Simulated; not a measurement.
**PF5 (P6_3/mmc) as a reference phase**

Wanted: PF5 (P6_3/mmc) at rest, in the settings of the defect cells.

Method: plane-wave PAW DFT, r2SCAN; relaxation of a reference phase for chemical potentials; PAW set soft_1.

### 1. The structure

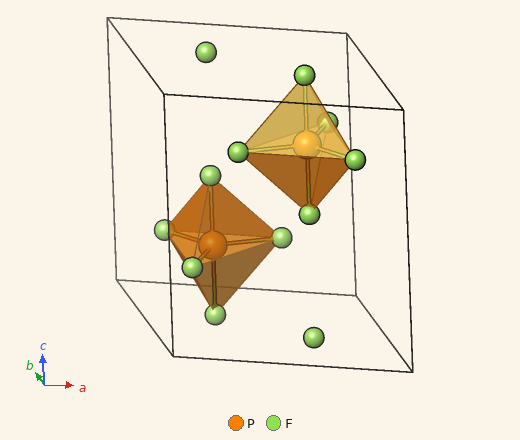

Start, viewed slightly off an axis; phosphorus orange, fluorine green. Bonds to atoms that aren't drawn are left out. Some periodic images of atoms are drawn too.

### 2. Reference phase

Cell and atoms are relaxed together, until forces and stress fall under their thresholds.

r2scan/input.yaml reads:

```yaml
crystal:
  lattice:
    - [5.4466447, 0.0, 0.0]
    - [-2.7233223, 4.7169327, 0.0]
    - [0.0, 0.0, 6.024895]
  atoms:
    - { symbol: P, position: [0.66666667, 0.33333333, 0.75] }
    - { symbol: P, position: [0.33333333, 0.66666667, 0.25] }
    - { symbol: F, position: [0.82962569, 0.65925138, 0.75] }
    - { symbol: F, position: [0.17037431, 0.82962569, 0.25] }
    - { symbol: F, position: [0.33333333, 0.66666667, 0.51494593] }
    - { symbol: F, position: [0.66666667, 0.33333333, 0.01494593] }
    - { symbol: F, position: [0.66666667, 0.33333333, 0.48505407] }
    - { symbol: F, position: [0.33333333, 0.66666667, 0.98505407] }
    - { symbol: F, position: [0.17037431, 0.34074862, 0.25] }
    - { symbol: F, position: [0.82962569, 0.17037431, 0.75] }
    - { symbol: F, position: [0.34074862, 0.17037431, 0.75] }
    - { symbol: F, position: [0.65925138, 0.82962569, 0.25] }
basis:
  ecutwfc: 500
  xc_grid: 2
hamiltonian:
  xc: r2scan
  pseudopotentials: { kind: paw, paw: { folder: soft_1 } }
kpoints:
  mp_grid: { grid: [6, 6, 5] }
scf:
  occupations: { method: fermi_dirac, width: 0.01 }
  max_iter: 150
output:
  forces: true
  stress: true
relax:
  f_tol: 0.01
  max_steps: 60
  cell: {}
checkpoint:
  write: "../r2scan.run"
  compress: false
  write_wavefunctions: false
  write_every: 100000
```

On the command line:

```
dft run input.yaml --threads 4 --pin off --max-ram 6594MiB --backend cpu --events-out ev --progress --plain --runs-dir out
```

Numbers of over 12 decimals in the logs are rounded to 6 here.

The program printed:

```text
[... repeated set-up lines and file paths are left out, and long positions are rounded to six places ...]
Engine: dft, aarch64-unknown-linux-gnu
Pseudopotentials: kind: paw
Pseudopotential: P, paw, valence charge 5, recommended cutoff 500 eV (meta_gga), soft_1/P.paw
Pseudopotential: F, paw, valence charge 7, recommended cutoff 500 eV (meta_gga), soft_1/F.paw
Functional definition: r2SCAN
  parameter k0 = 0.174
  parameter k1 = 0.065
  parameter a1 = 4.9479
  exchange = r2scan_x(k0 = k0, k1 = k1, a1 = a1)
  correlation = r2scan_c
Crystal: 12 atoms, lattice volume = 154.788 Å³
Basis set: ecut = 500 eV, 3909 PW (Γ), exchange–correlation on 80×80×90 points (8 copies of the dense FFT grid, shifted against one another)
Bands: 52, of which v1, the nominal top of the filled ones, is band 40 counted from 1 (39 counted from 0)
Symmetry: 24 space group operations
Space group: P63/mmc (ITA 194), of the structure as read, at distance tolerance 5.4e-5 Å
k-points: 21 of 180
Non-local potential: P, projectors of the file, l = 0: 2, l = 1: 2, l = 2: 1
Non-local potential: F, projectors of the file, l = 0: 2, l = 1: 2, l = 2: 1
PAW form: soft (Blöchl's): semilocal exchange-correlation on the pseudo side does not see the compensation charge
PAW frozen core: P, regenerated for the run's functional (the file was generated under x = pbe(κ = 0.804, μ = 0.219515), c = pbe(β = 0.066725))
PAW frozen core: F, regenerated for the run's functional (the file was generated under x = pbe(κ = 0.804, μ = 0.219515), c = pbe(β = 0.066725))
PAW one-centre angular grid: P, 302 points (default); XC on 160 Gauss nodes
PAW one-centre angular grid: F, 302 points (default); XC on 160 Gauss nodes
Initial density: superposition of atomic densities (chi_scale 0.1, normalization cell, long waves kept (reshape's long-wave potential 0.12 eV rms))
Initial wavefunctions: pseudopotential atomic-orbital guess
Functional: x = r2scan, c = r2scan; τ floored in thin density (d = 2e-4 eV/Å³)
SCF iter   1: F=—  HF=-9620.956022 eV  |F-HF|=—  |Δ(HF+E_count)|=         —  Δρ=8.37e-2  dr2=6.63e0  dr2_τ=1.10e0  ethr=3.10e-3  ⟨swp⟩=7.0  Hψ=5028  notcnv=0  defer=18
preconditioner: auto → Resta (q_TF=auto, 2.444 Å⁻¹)  ε∞=2.5  [insulator: Δε(μ)=9.260 eV  Ē_g=21.947 eV  σ=0.010 eV  W_gap=1.00  n_scr=28 (ndim 8)  ℏωp=26.7 eV  f_vac=0.148  D(μ)=0.00/eV (n_scr^D=0)  ε∞_Penn≈2.5]
SCF iter   2: F=—  HF=-9620.070576 eV  |F-HF|=—  |Δ(HF+E_count)|=   8.85e-1  Δρ=3.63e-2  dr2=5.92e-1  dr2_τ=1.58e-1  ethr=3.10e-3  ⟨swp⟩=3.0  Hψ=2321  notcnv=0  defer=120
SCF iter   3: F=—  HF=-9620.324521 eV  |F-HF|=—  |Δ(HF+E_count)|=   2.54e-1  Δρ=1.61e-2  dr2=1.44e-1  dr2_τ=2.29e-2  ethr=7.40e-4  ⟨swp⟩=2.4  Hψ=1113  notcnv=0  defer=36
automatic band count: iteration 3 solves 48 bands in place of 52: the levels show a gap, and the empty bands left out lie too high to hold charge; the band table lists the bands solved (type scf.n_extra_bands for more)
SCF iter   4: F=—  HF=-9620.366614 eV  |F-HF|=—  |Δ(HF+E_count)|=   4.21e-2  Δρ=1.45e-3  dr2=1.29e-3  dr2_τ=2.16e-4  ethr=1.80e-4  ⟨swp⟩=3.0  Hψ=1810  notcnv=0  defer=36
SCF iter   5: F=—  HF=-9620.368048 eV  |F-HF|=—  |Δ(HF+E_count)|=   1.43e-3  Δρ=8.33e-4  dr2=6.06e-4  dr2_τ=5.27e-5  ethr=1.61e-6  ⟨swp⟩=2.9  Hψ=2000  notcnv=0  defer=36
SCF iter   6: F=—  HF=-9620.367971 eV  |F-HF|=—  |Δ(HF+E_count)|=   7.68e-5  Δρ=1.26e-4  dr2=1.71e-5  dr2_τ=3.30e-6  ethr=7.57e-7  ⟨swp⟩=2.0  Hψ=1799  notcnv=0  defer=36
SCF iter   7: F=—  HF=-9620.368049 eV  |F-HF|=—  |Δ(HF+E_count)|=   7.80e-5  Δρ=3.47e-5  dr2=1.44e-6  dr2_τ=2.26e-7  ethr=2.14e-8  ⟨swp⟩=2.0  Hψ=1702  notcnv=0  defer=36
SCF iter   8: F=-9620.368052 eV  HF=-9620.368052 eV  |F-HF|=5.92e-8  |Δ(HF+E_count)|=   3.13e-6  Δρ=8.17e-6  dr2=8.68e-8  dr2_τ=5.99e-9  ethr=1.25e-10  ⟨swp⟩=3.0  Hψ=4542  notcnv=0
SCF 1 converged in 8 iterations: F = -9620.368052 eV  dr2 = 8.68e-8
  greatest PAW one-centre occupation: 0.937 electrons in one spin orbital (limit 2), on the F atom at site 11 (counted from 0), in its partial waves of l = 0
relax step   1: F+E_penalty+E_count = -9620.36805220 eV  Δ(F+E_penalty+E_count) = +0.000e0 eV  max|allowed force component| = 9.772e-2 eV/Å  Δτ_max = 0.0000 Å  P = +0.139 GPa  Ω = 154.788 Å³  (8 SCF iters, dr2 threshold 1.00e-7 eV, accepted)
[... the SCF cycles and remarks between the steps are left out from here to the last step ...]
relax step   2: F+E_penalty+E_count = -9620.37199976 eV  Δ(F+E_penalty+E_count) = -3.948e-3 eV  max|allowed force component| = 5.561e-2 eV/Å  Δτ_max = 0.0163 Å  P = +0.088 GPa  Ω = 159.526 Å³  energy of the carried Pulay correction = -6.208e-3 eV  (6 SCF iters, dr2 threshold 5.97e-7 eV, accepted)
relax step   3: F+E_penalty+E_count = -9620.37042092 eV  Δ(F+E_penalty+E_count) = +1.579e-3 eV  max|allowed force component| = 2.808e-2 eV/Å  Δτ_max = 0.0102 Å  P = +0.086 GPa  Ω = 162.479 Å³  energy of the carried Pulay correction = -9.924e-3 eV  (6 SCF iters, dr2 threshold 1.93e-7 eV, accepted)
relax step   4: F+E_penalty+E_count = -9620.36549546 eV  Δ(F+E_penalty+E_count) = +4.925e-3 eV  max|allowed force component| = 1.895e-1 eV/Å  Δτ_max = 0.0015 Å  P = -0.908 GPa  Ω = 163.581 Å³  energy of the carried Pulay correction = -1.128e-2 eV  (6 SCF iters, dr2 threshold 7.07e-8 eV, rejected (line search))
relax step   5: F+E_penalty+E_count = -9620.37001711 eV  Δ(F+E_penalty+E_count) = +4.038e-4 eV  max|allowed force component| = 8.697e-3 eV/Å  Δτ_max = 0.0015 Å  P = +0.008 GPa  Ω = 162.947 Å³  energy of the carried Pulay correction = -1.050e-2 eV  (8 SCF iters, accepted)
relax step   6: F+E_penalty+E_count = -9620.37917792 eV  Δ(F+E_penalty+E_count) = -9.161e-3 eV  max|allowed force component| = 9.954e-3 eV/Å  Δτ_max = 0.0000 Å  P = -0.043 GPa  Ω = 162.947 Å³  stress off target by 8.52e-2 GPa  SCF on the basis re-selected at this cell (its energy is not comparable with the rows above)  (6 SCF iters)
relax step   7: F+E_penalty+E_count = -9620.38006800 eV  Δ(F+E_penalty+E_count) = -8.901e-4 eV  max|allowed force component| = 1.089e-3 eV/Å  Δτ_max = 0.0020 Å  P = -0.004 GPa  Ω = 162.312 Å³  energy of the carried Pulay correction = +8.088e-4 eV  (6 SCF iters, dr2 threshold 1.82e-8 eV, accepted)
iter 1 solved again at ethr=1.33e-6 eV; its pass at ethr=3.10e-3 eV (dr2=1.06e-3 eV) is discarded
SCF iter   1: F=—  HF=-9620.379206 eV  |F-HF|=—  |Δ(HF+E_count)|=         —  Δρ=2.17e-5  dr2=1.02e-7  dr2_τ=2.70e-7  ethr=1.33e-6  ⟨swp⟩=5.0  Hψ=8239  notcnv=0
eigensolver tolerance schedule: the retry pair's looser diagonalisation over-reported the residual by 10413.87 of it (diagonalisation noise at an unbounded share of the residual, at the tolerance the schedule requests for it); [...]
SCF iter   2: F=—  HF=-9620.379278 eV  |F-HF|=—  |Δ(HF+E_count)|=   7.13e-5  Δρ=1.13e-5  dr2=3.50e-8  dr2_τ=3.06e-8  ethr=1.28e-10  ⟨swp⟩=3.0  Hψ=2758  notcnv=0
SCF iter   3: F=—  HF=-9620.379278 eV  |F-HF|=—  |Δ(HF+E_count)|=   2.68e-8  Δρ=5.05e-6  dr2=5.03e-9  dr2_τ=6.90e-9  ethr=4.37e-11  ⟨swp⟩=2.0  Hψ=1678  notcnv=0
SCF iter   4: F=—  HF=-9620.379278 eV  |F-HF|=—  |Δ(HF+E_count)|=   8.11e-9  Δρ=7.34e-7  dr2=3.52e-10  dr2_τ=7.58e-11  ethr=6.29e-12  ⟨swp⟩=2.1  Hψ=1751  notcnv=0
SCF iter   5: F=-9620.379278 eV  HF=-9620.379278 eV  |F-HF|=2.18e-11  |Δ(HF+E_count)|=  3.27e-11  Δρ=2.63e-7  dr2=5.73e-11  dr2_τ=7.57e-12  ethr=1.00e-12  ⟨swp⟩=5.0  Hψ=3888  notcnv=0
SCF 8 converged in 5 iterations: F = -9620.379278 eV  dr2 = 5.73e-11
relax step   8: F+E_penalty+E_count = -9620.37927773 eV  Δ(F+E_penalty+E_count) = +7.903e-4 eV  max|allowed force component| = 1.039e-3 eV/Å  Δτ_max = 0.0000 Å  P = -0.001 GPa  Ω = 162.312 Å³  stress off target by 1.04e-3 GPa  SCF on the basis re-selected at this cell (its energy is not comparable with the rows above)  (5 SCF iters)
basis re-selected at this cell: Δ(F+E_penalty+E_count) = +7.903e-4 eV, ΔP = +0.003 GPa vs the last step (what re-selecting the basis moved, of the pressure what is left beyond the Pulay correction that the steps carried, after the strain that the cell walked [...]
SCF converged after 5 iterations
Free energy (F): -9620.379278 eV
Harris-Foulkes:  -9620.379278 eV  (|F-HF|=2.18e-11)
Internal energy: -9620.379278 eV  (E = F + TS)
E sigma→0 (E₀):  -9620.379278 eV
Fermi energy:    2.156092 eV
--- Per-component energies (eV) ---
  E_band       = -803.053468
  E_kinetic    = 2154.748195
  E_local      = -7539.346303  (includes V_loc(G=0)·N_el)
  E_nonlocal   = 917.962225
  E_hartree    = 2805.565440
  E_xc         = -902.206055
  E_vxc        = -1259.886360  (∫ρ·V_xc dr)
  E_paw        = -3206.833355  (= ΣΔE_a)
  E_vpaw       = -779.907074  (= ΣTr[D̂ρ^β])
  E_aug_tail   = 0.002862  (compensation charges beyond the density's cutoff)
  E_vtau       = 92.242383  (kinetic-family band-sum trace: ∫τ·v_τ [+ j·A + Jᵃ·Aᵃ] dr)
  E_ewald      = -3849.776687
  E_core_change = -0.495601  (= ΣΔE_core)
  E_smearing   = -0.000000  (= −TS)
  E_closure    = -0.000000  (closes the sum)
  Σ components = -9620.379278   (vs F -9620.379278, Δ=0.00e0)
--- Forces (eV/Å), atoms counted from 1 ---
  atom   1  P     -0.00000000    -0.00000000     0.00000000
  atom   2  P      0.00000000     0.00000000     0.00000000
  atom   3  F      0.00000000     0.00103916     0.00000000
  atom   4  F     -0.00089994     0.00051958     0.00000000
  atom   5  F     -0.00000000     0.00000000    -0.00096647
  atom   6  F     -0.00000000    -0.00000000    -0.00096647
  atom   7  F     -0.00000000    -0.00000000     0.00096647
  atom   8  F      0.00000000     0.00000000     0.00096647
  atom   9  F     -0.00000000    -0.00103916     0.00000000
  atom  10  F      0.00089994    -0.00051958     0.00000000
  atom  11  F     -0.00089994    -0.00051958     0.00000000
  atom  12  F      0.00089994     0.00051958     0.00000000
  max |Σ_I F_I| component: 1.71e-17 eV/Å
--- Stress (GPa, compression-positive) ---
       -0.000250       0.000000       0.000000
        0.000000      -0.000250       0.000000
        0.000000       0.000000      -0.001036
  P = ⅓ Tr σ = -0.0005 GPa (-0.005 kbar)
--- Relaxed structure (6 steps of the walk, 5 accepted, 2 SCFs on fresh bases) ---
  F+E_penalty+E_count = -9620.37927773 eV   max|allowed force component| = 1.039e-3 eV/Å   (the final SCF, on the basis selected at the relaxed cell)
  cell:  # Å, volume = 162.3119 Å³
    - [5.537812, -2.9350705407132174e-8, 0.0]
    - [-2.768906, 4.795886, 0.0]
    - [0.0, 0.0, 6.111437]
  atoms:
    - { symbol: P, position: [0.666667, 0.333333, 0.75] }
    - { symbol: P, position: [0.333333, 0.666667, 0.25] }
    - { symbol: F, position: [0.826998, 0.653996, 0.75] }
    - { symbol: F, position: [0.173002, 0.826998, 0.25] }
    - { symbol: F, position: [0.333333, 0.666667, 0.510690] }
    - { symbol: F, position: [0.666667, 0.333333, 0.010690] }
    - { symbol: F, position: [0.666667, 0.333333, 0.489310] }
    - { symbol: F, position: [0.333333, 0.666667, 0.989310] }
    - { symbol: F, position: [0.173002, 0.346004, 0.25] }
    - { symbol: F, position: [0.826998, 0.173002, 0.75] }
    - { symbol: F, position: [0.346004, 0.173002, 0.75] }
    - { symbol: F, position: [0.653996, 0.826998, 0.25] }
```

Run time: 36 s. Hardware: 4 threads of Arm Neoverse V1, shared host; peak memory 0.72 GiB.

The steps of the relaxation:

| step | energy less that of the first step (eV) | largest force component (eV/Å) | pressure (GPa) | volume (Å³) |
| --- | --- | --- | --- | --- |
| 1 | 0.0000 | 0.0977 | 0.14 | 154.79 |
| 2 | -0.0039 | 0.0556 | 0.09 | 159.53 |
| 3 | -0.0024 | 0.0281 | 0.09 | 162.48 |
| 4 | 0.0026 | 0.1895 | -0.91 | 163.58 |
| 5 | -0.0020 | 0.0087 | 0.01 | 162.95 |
| 6 | -0.0111 | 0.0100 | -0.04 | 162.95 |
| 7 | -0.0120 | 0.0011 | 0.00 | 162.31 |
| 8* | -0.0112 | 0.0010 | 0.00 | 162.31 |

Relaxation steps marked * repeat the geometry before them on a plane-wave basis chosen anew for their cell, so energy and pressure can jump there. The log counts 2 steps on a newly chosen plane-wave basis, not all of them marked here; energy and pressure can jump at such steps. Relaxation step 4 was tried and not accepted.

The run keeps the 24 symmetry operations that it works with, so distortions that break them were not tested.

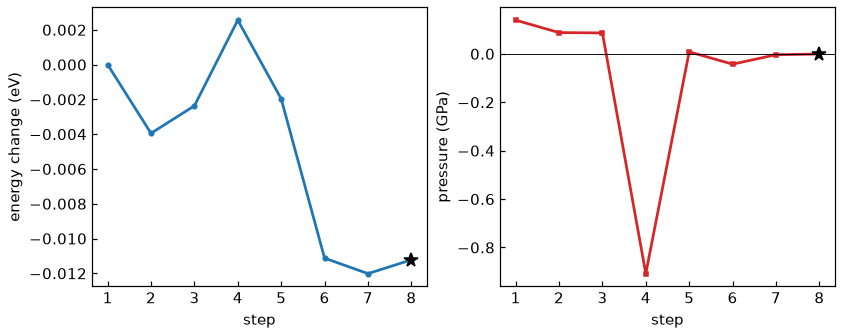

Energy and pressure along the relaxation. Stars mark steps on a basis chosen anew.

| conventional cell, symmetrised | before | after | change |
| --- | --- | --- | --- |
| a (Å) | 5.447 | 5.538 | +1.7 % |
| b (Å) | 5.447 | 5.538 | +1.7 % |
| c (Å) | 6.025 | 6.111 | +1.4 % |
| volume (Å³/atom) | 12.90 | 13.53 | +4.9 % |

The atoms that moved most (Å, as changes of fractional coordinates times the final cell):

| atom | dx | dy | dz | length |
| --- | --- | --- | --- | --- |
| F8 | 0.000 | 0.000 | 0.026 | 0.026 |
| F5 | 0.000 | 0.000 | -0.026 | 0.026 |
| F7 | 0.000 | 0.000 | 0.026 | 0.026 |
| F6 | 0.000 | 0.000 | -0.026 | 0.026 |
| F3 | 0.000 | -0.025 | 0.000 | 0.025 |
| F12 | -0.022 | -0.013 | 0.000 | 0.025 |
| F10 | -0.022 | 0.013 | 0.000 | 0.025 |
| F4 | 0.022 | -0.013 | 0.000 | 0.025 |

Final coordinates:

```xyz
12
Lattice="5.5378 0.0000 0.0000 -2.7689 4.7959 0.0000 0.0000 0.0000 6.1114" Properties=species:S:1:pos:R:3 pbc="T T T"
P     2.7689    1.5986    4.5836
P     0.0000    3.1973    1.5279
F     2.7689    3.1365    4.5836
F    -1.3318    3.9662    1.5279
F     0.0000    3.1973    3.1210
F     2.7689    1.5986    0.0653
F     2.7689    1.5986    2.9904
F     0.0000    3.1973    6.0461
F     0.0000    1.6594    1.5279
F     4.1007    0.8297    4.5836
F     1.4371    0.8297    4.5836
F     1.3318    3.9662    1.5279
```

Numbers from this step:

- energy per atom on the program's zero: -801.6983 eV

The relaxation ends with a largest force component of 0.0010 eV/Å and a pressure of 0.00 GPa.

### 3. Results

```
formation energy from P (black phosphorus) and F (F2 molecule) : -2.785 eV/atom
volume per atom, start and end                                 : 12.90 and 13.53 Å³
cell vectors at the end, lengths                               : 5.538, 5.538, 6.111 Å
```

The cell grew by 4.9 % in volume. From the first step to the last the energy fell by 0.011 eV, across changes of basis, and the largest move was 0.026 Å (F8 and 3 other atoms alike). The energy per atom is on the program's own zero and has a meaning only in differences between runs alike.

[Logs are printed without paths, hosts, clocks, repeated set-up lines and the standing remarks that a program may print on its own settings, such as how far it seeks lower states.]

[Elemental Th, Pa, Ac and Ra were run at their measured lattice, without relaxation.]

[Hosts, paths, dates, database ids (printed as entryN), source tags and the programs' standing remarks are cut or masked in the printed files.]
